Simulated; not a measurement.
Consider Be$_{24}$F (slab).

```cif
data_structure
_symmetry_space_group_name_H-M 'P 1'
_symmetry_Int_Tables_number 1
_cell_length_a 4.5254
_cell_length_b 7.1336
_cell_length_c 19.8686
_cell_angle_alpha 90.000
_cell_angle_beta 90.000
_cell_angle_gamma 90.000
_cell_volume 641.41
loop_
_atom_site_label
_atom_site_type_symbol
_atom_site_fract_x
_atom_site_fract_y
_atom_site_fract_z
_atom_site_occupancy
Be1 Be 0.00000 0.37500 0.20132 1
Be2 Be 0.00000 0.87500 0.20132 1
Be3 Be 0.50000 0.37500 0.20132 1
Be4 Be 0.50000 0.87500 0.20132 1
Be5 Be 0.25000 0.12500 0.23420 1
Be6 Be 0.25000 0.62500 0.23420 1
Be7 Be 0.75000 0.12500 0.23420 1
Be8 Be 0.75000 0.62500 0.23420 1
Be9 Be 0.25000 0.37500 0.29995 1
Be10 Be 0.25000 0.87500 0.29995 1
Be11 Be 0.75000 0.37500 0.29995 1
Be12 Be 0.75000 0.87500 0.29995 1
Be13 Be 0.00000 0.12500 0.32684 1
Be14 Be 0.00000 0.62500 0.32684 1
Be15 Be 0.50000 0.12500 0.32684 1
Be16 Be 0.50000 0.62500 0.32684 1
Be17 Be 0.00000 0.37500 0.39931 1
Be18 Be 0.00000 0.87500 0.39931 1
Be19 Be 0.50000 0.37500 0.39931 1
Be20 Be 0.50000 0.87500 0.39931 1
Be21 Be 0.25000 0.12500 0.42120 1
Be22 Be 0.25000 0.62500 0.42120 1
Be23 Be 0.75000 0.12500 0.42120 1
Be24 Be 0.75000 0.62500 0.42120 1
F1 F 0.25000 0.25000 0.48475 1
```

A point of a scan over the structure, not its minimum; not relaxed (largest force 0.9 eV/Å); computed without spin polarisation.

Method: DFT PBE, scalar-relativistic, plane waves, PAW.

Q: What will maps of the valence pseudo-density and electron localisation function show?

A: Be–F (1.55 Å): the density is about 1.1 e/Å³ at the midpoint; the ELF peaks at about 0.80 in the valence shell of F, 0.6 Å from its nucleus, and is about 0.80 at the midpoint.

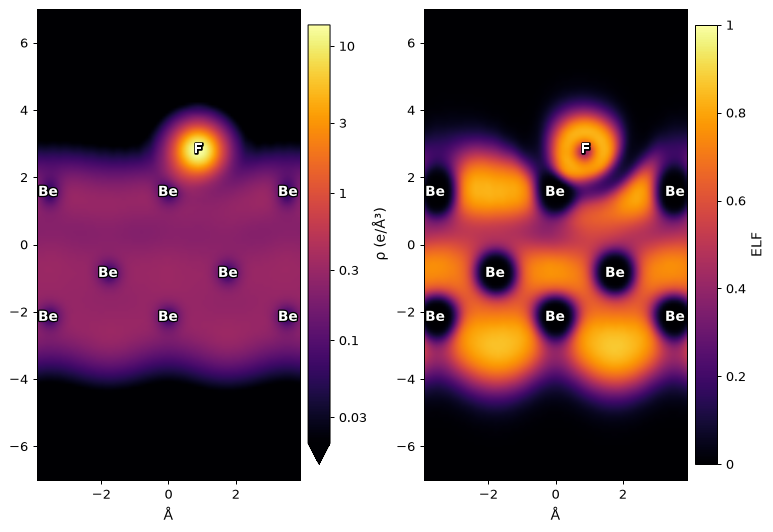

Computed valence pseudo-density and electron localisation function on the (100) plane of the calculation cell, a cut from vacuum to vacuum, in this order. 

The density is the valence pseudo-density of a PAW calculation; it isn't the true density close to the nuclei.

Time and hardware: the PBE relaxation behind this (25 atoms in its input) needed 52 s of wall time on 4 threads of Arm Neoverse V1, with a peak memory of 1.2 GiB. The command was `dft run input.yaml --threads 4 --pin off --max-ram 12288MiB --backend cpu --events-out ev --progress --plain --runs-dir out`. The host was shared, and the program was a development build.
